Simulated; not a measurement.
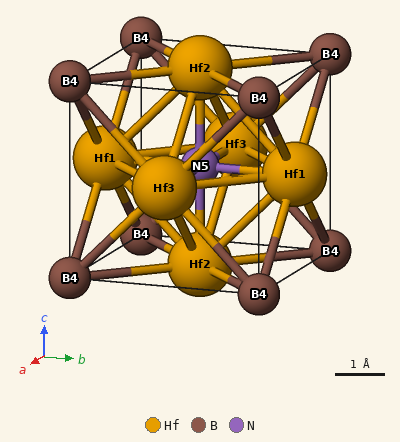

Figure 1. The input geometry of the first run (ball-and-stick view of the cell of the calculation, seen slightly off an axis; atoms are numbered from 1 in the order of the input).

# Hf3BN: a changed input and its effect

System: Hf3BN (Pm-3m, 5 atoms in the cell).
Method of the first run: DFT PBE, scalar-relativistic, plane waves, PAW, no spin polarisation.

The structure was made by swapping elements on the sites of another compound; it need not be a known phase. Text and figures count atoms from 1; the logs count them from 0 in places.

The input, the first run:
```yaml
crystal:
  lattice:
    - [4.1597740226, 0.0, 0.0]
    - [0.0, 4.1597740226, 0.0]
    - [0.0, 0.0, 4.1597740226]
  atoms:
    - { symbol: Hf, position: [0.5, 0.0, 0.5] }
    - { symbol: Hf, position: [0.5, 0.5, 0.0] }
    - { symbol: Hf, position: [0.0, 0.5, 0.5] }
    - { symbol: B, position: [0.0, 0.0, 0.0] }
    - { symbol: "N", position: [0.5, 0.5, 0.5] }
basis:
  ecutwfc: 420
kpoints:
  mp_grid: { grid: [4, 4, 4] }
hamiltonian:
  xc: pbe
scf:
  occupations: { method: gaussian, width: 0.1 }
output:
  forces: true
  stress: true
  eigenvalues: true
```

Command:
```bash
dft run input.yaml --threads 1 --pin off --max-ram 2560MiB --backend cpu --events-out ev --progress --plain --runs-dir out
```

Hardware: 1 thread of Intel Xeon (Granite Rapids), 192 GiB of memory available, shared host.

Output, shortened to warnings, some set-up lines, iterations and results (the first run):
```
Basis set: ecut = 420 eV, 1365 PW (Γ), exchange–correlation on 60×60×60 points (8 copies of the dense FFT grid, shifted against one another)
Symmetry: 48 space group operations
k-points: 10 of 64
Initial density: superposition of atomic densities (neutral atoms: chi_scale 0, normalization atom), corrected by the library's trained network
[...]
SCF iter   1: F=—  HF=-47704.458636 eV  |F-HF|=—  |Δ(HF+E_count)|=         —  Δρ=4.92e-3  dr2=4.67e-2  ethr=1.77e-3  ⟨swp⟩=5.4  Hψ=1624  notcnv=0  defer=2
SCF iter   2: F=—  HF=-47704.450474 eV  |F-HF|=—  |Δ(HF+E_count)|=   8.16e-3  Δρ=2.32e-3  dr2=1.01e-2  ethr=5.43e-5  ⟨swp⟩=2.3  Hψ=792  notcnv=0  defer=2
SCF iter   3: F=—  HF=-47704.449150 eV  |F-HF|=—  |Δ(HF+E_count)|=   1.32e-3  Δρ=1.12e-3  dr2=2.04e-3  ethr=1.17e-5  ⟨swp⟩=2.0  Hψ=799  notcnv=0  defer=2
SCF iter   4: F=—  HF=-47704.448317 eV  |F-HF|=—  |Δ(HF+E_count)|=   8.34e-4  Δρ=6.52e-4  dr2=5.40e-4  ethr=2.38e-6  ⟨swp⟩=2.1  Hψ=859  notcnv=0  defer=2
SCF iter   5: F=—  HF=-47704.448160 eV  |F-HF|=—  |Δ(HF+E_count)|=   1.57e-4  Δρ=2.54e-4  dr2=3.40e-5  ethr=6.28e-7  ⟨swp⟩=2.0  Hψ=937  notcnv=0  defer=2
SCF iter   6: F=—  HF=-47704.448385 eV  |F-HF|=—  |Δ(HF+E_count)|=   2.25e-4  Δρ=5.63e-5  dr2=2.14e-6  ethr=3.96e-8  ⟨swp⟩=2.2  Hψ=920  notcnv=0  defer=2
SCF iter   7: F=—  HF=-47704.448386 eV  |F-HF|=—  |Δ(HF+E_count)|=   3.09e-7  Δρ=1.84e-5  dr2=2.41e-7  ethr=2.48e-9  ⟨swp⟩=2.5  Hψ=950  notcnv=0  defer=2
SCF iter   8: F=-47704.448385 eV  HF=-47704.448386 eV  |F-HF|=6.47e-8  |Δ(HF+E_count)|=  1.67e-10  Δρ=5.40e-6  dr2=2.30e-8  ethr=1.16e-10  ⟨swp⟩=10.4  Hψ=2577  notcnv=0
SCF 1 converged in 8 iterations: F = -47704.448385 eV  dr2 = 2.30e-8
SCF converged after 8 iterations
Free energy (F): -47704.448385 eV
Harris-Foulkes:  -47704.448386 eV  (|F-HF|=6.47e-8)
Internal energy: -47704.432332 eV  (E = F + TS)
E sigma→0 (E₀):  -47704.440359 eV
Entropy (-TS):   -0.016054 eV (-3.211 meV/atom)
Fermi energy:    21.127804 eV
--- Per-component energies (eV) ---
  E_band       = 276.576638
  E_kinetic    = 1468.237734
  E_local      = -16464.876817  (includes V_loc(G=0)·N_el)
  E_nonlocal   = -3673.064457
  E_hartree    = 7813.934144
  E_xc         = -997.104816
  E_vxc        = -919.989216  (∫ρ·V_xc dr)
  E_paw        = -20992.947488  (= ΣΔE_a)
  E_vpaw       = 4238.385124  (= ΣTr[D̂ρ^β])
  E_aug_tail   = 0.000092  (compensation charges beyond the density's cutoff)
  E_ewald      = -14858.610724
  E_smearing   = -0.016054  (= −TS)
  E_closure    = -0.000000  (closes the sum)
  Σ components = -47704.448385   (vs F -47704.448385, Δ=0.00e0)
--- Forces (eV/Å), atoms counted from 1 ---
  atom   1  Hf     0.00000000    -0.00000000     0.00000000
  atom   2  Hf     0.00000000    -0.00000000     0.00000000
  atom   3  Hf     0.00000000    -0.00000000     0.00000000
  atom   4  B     -0.00000000     0.00000000     0.00000000
  atom   5  N      0.00000000    -0.00000000    -0.00000000
  max |Σ_I F_I| component: 2.34e-28 eV/Å
--- Stress (GPa, compression-positive) ---
       18.760296      -0.000000       0.000000
        0.000000      18.760296       0.000000
        0.000000       0.000000      18.760296
  P = ⅓ Tr σ = 18.7603 GPa (187.603 kbar)
```

For the second run the input was changed thus:
```diff
-    - [4.1597740226, 0.0, 0.0]
-    - [0.0, 4.1597740226, 0.0]
-    - [0.0, 0.0, 4.1597740226]
+    - [4.2947561342, 0.0, 0.0]
+    - [0.0, 4.2947561342, 0.0]
+    - [0.0, 0.0, 4.2947561342]
-  mp_grid: { grid: [4, 4, 4] }
+  mp_grid: { grid: [8, 8, 8] }
+  convergence: { dr2_threshold: 1.0e-05 }
```

Predict how the results change.

With the same functional and potentials, the second run lies 87.1 meV per atom lower (other lines of the input change too). The pressure goes from 18.76 to 0.00 GPa. The volume per atom goes from 14.40 to 15.84 Å³. The SCF takes 6 iterations against 8. The irreducible k-points go from 10 to 35. The plane waves at Γ go from 1365 to 1551.

Output, shortened to warnings, some set-up lines, iterations and results (the second run):
```
Warning: scf.convergence.dr2_threshold = 1e-5 eV is looser than this run's default, which is 1e-7 eV or tighter. The error in the forces grows as the threshold's square root, so leave the key out unless less accurate forces are enough
Warning: output.stress: scf.convergence.dr2_threshold = 1e-5 eV is looser than the 5e-10 eV advised for a printed stress (1e-10 eV for each atom of the cell: 5). What an SCF threshold leaves in a stress goes as its square root, and in the free energy as the threshold itself, and one threshold admits the most on a small cell: of the crystals measured, under no hybrid functional and no lock of the …
Basis set: ecut = 420 eV, 1551 PW (Γ), exchange–correlation on 60×60×60 points (8 copies of the dense FFT grid, shifted against one another)
Symmetry: 48 space group operations
k-points: 35 of 512
Initial density: superposition of atomic densities (neutral atoms: chi_scale 0, normalization atom), corrected by the library's trained network
[...]
SCF iter   1: F=—  HF=-47704.901688 eV  |F-HF|=—  |Δ(HF+E_count)|=         —  Δρ=6.16e-3  dr2=8.82e-2  ethr=1.77e-3  ⟨swp⟩=4.6  Hψ=5506  notcnv=0  defer=3
SCF iter   2: F=—  HF=-47704.888149 eV  |F-HF|=—  |Δ(HF+E_count)|=   1.35e-2  Δρ=2.66e-3  dr2=1.92e-2  ethr=1.03e-4  ⟨swp⟩=1.6  Hψ=2140  notcnv=0  defer=3
SCF iter   3: F=—  HF=-47704.884447 eV  |F-HF|=—  |Δ(HF+E_count)|=   3.70e-3  Δρ=1.07e-3  dr2=2.44e-3  ethr=2.23e-5  ⟨swp⟩=2.0  Hψ=1913  notcnv=0  defer=3
SCF iter   4: F=—  HF=-47704.884205 eV  |F-HF|=—  |Δ(HF+E_count)|=   2.42e-4  Δρ=5.73e-4  dr2=4.27e-4  ethr=2.83e-6  ⟨swp⟩=2.0  Hψ=2809  notcnv=0  defer=3
SCF iter   5: F=—  HF=-47704.883971 eV  |F-HF|=—  |Δ(HF+E_count)|=   2.34e-4  Δρ=2.43e-4  dr2=4.75e-5  ethr=4.96e-7  ⟨swp⟩=2.0  Hψ=2898  notcnv=0  defer=3
SCF iter   6: F=-47704.883951 eV  HF=-47704.883951 eV  |F-HF|=5.63e-7  |Δ(HF+E_count)|=   2.03e-5  Δρ=8.72e-5  dr2=3.60e-6  ethr=1.16e-8  ⟨swp⟩=9.5  Hψ=8856  notcnv=0
SCF 1 converged in 6 iterations: F = -47704.883951 eV  dr2 = 3.60e-6
SCF converged after 6 iterations
Free energy (F): -47704.883951 eV
Harris-Foulkes:  -47704.883951 eV  (|F-HF|=5.63e-7)
Internal energy: -47704.870075 eV  (E = F + TS)
E sigma→0 (E₀):  -47704.877013 eV
Entropy (-TS):   -0.013876 eV (-2.775 meV/atom)
Fermi energy:    19.029579 eV
--- Per-component energies (eV) ---
  E_band       = 90.152614
  E_kinetic    = 1450.034330
  E_local      = -17196.682997  (includes V_loc(G=0)·N_el)
  E_nonlocal   = -3675.203637
  E_hartree    = 8088.667356
  E_xc         = -991.274963
  E_vxc        = -912.222230  (∫ρ·V_xc dr)
  E_paw        = -20988.798491  (= ΣΔE_a)
  E_vpaw       = 4246.874791  (= ΣTr[D̂ρ^β])
  E_aug_tail   = 0.000091  (compensation charges beyond the density's cutoff)
  E_ewald      = -14391.611763
  E_smearing   = -0.013876  (= −TS)
  E_closure    = 0.000000  (closes the sum)
  Σ components = -47704.883951   (vs F -47704.883951, Δ=0.00e0)
--- Forces (eV/Å), atoms counted from 1 ---
  atom   1  Hf     0.00000000    -0.00000000     0.00000000
  atom   2  Hf     0.00000000    -0.00000000    -0.00000000
  atom   3  Hf     0.00000000     0.00000000     0.00000000
  atom   4  B      0.00000000     0.00000000     0.00000000
  atom   5  N      0.00000000    -0.00000000    -0.00000000
  max |Σ_I F_I| component: 1.71e-28 eV/Å
--- Stress (GPa, compression-positive) ---
        0.002410      -0.000000       0.000000
       -0.000000       0.002410       0.000000
        0.000000       0.000000       0.002410
  P = ⅓ Tr σ = 0.0024 GPa (0.024 kbar)
```

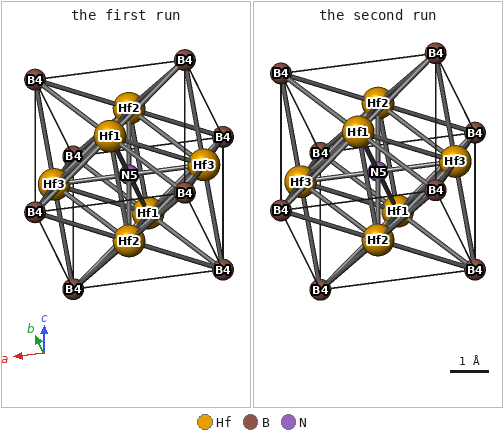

Figure 2. The two input geometries at one scale (ball-and-stick view of the cell of the calculation, seen at an oblique angle). The atoms keep their places relative to the cell (all moves are under 0.005 Å). The volume changes by +10.1 %, with a = b = c 4.160 → 4.295 Å (+3.2 %). Among the contacts that change: Hf1–B4 2.941 → 3.037 Å, Hf1–Hf2 2.941 → 3.037 Å, Hf1–N5 2.080 → 2.147 Å.

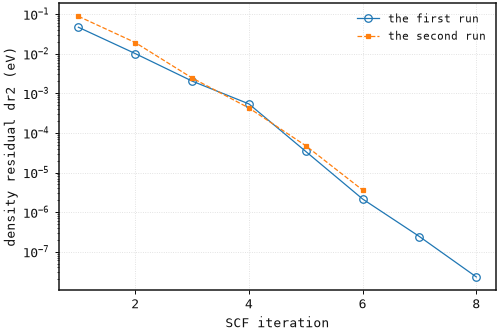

Figure 3. Convergence of the two runs: density residual dr2 against the SCF iteration. The first run takes 8 iterations in all, and the second run takes 6.

The two runs side by side:

```tsv
quantity	the first run	the second run
outcome	converged	converged
free energy per atom (eV)	−9540.8897	−9540.9768
energy per atom, smearing taken to zero (eV)	−9540.8881	−9540.9754
gap on the mesh (eV)	0.00	0.00
pressure (GPa)	18.76	0.00
volume per atom (Å³)	14.40	15.84
largest force (eV/Å)	0.000	0.000
SCF iterations	8	6
irreducible k-points	10	35
plane waves at Γ	1365	1551
wall time (shared host)	1.4 s	3.5 s
```

For both runs: Spin–orbit coupling is left out, which matters for Hf. For the first run: The cell is under a pressure of 18.8 GPa at this level, so it is not at its equilibrium volume. For the second run: These settings are looser than, or depart from, a standard set-up, so the numbers are not reference values for this system. Warnings: the SCF threshold is loose for the printed forces; the SCF threshold is looser than advised for the printed stress.
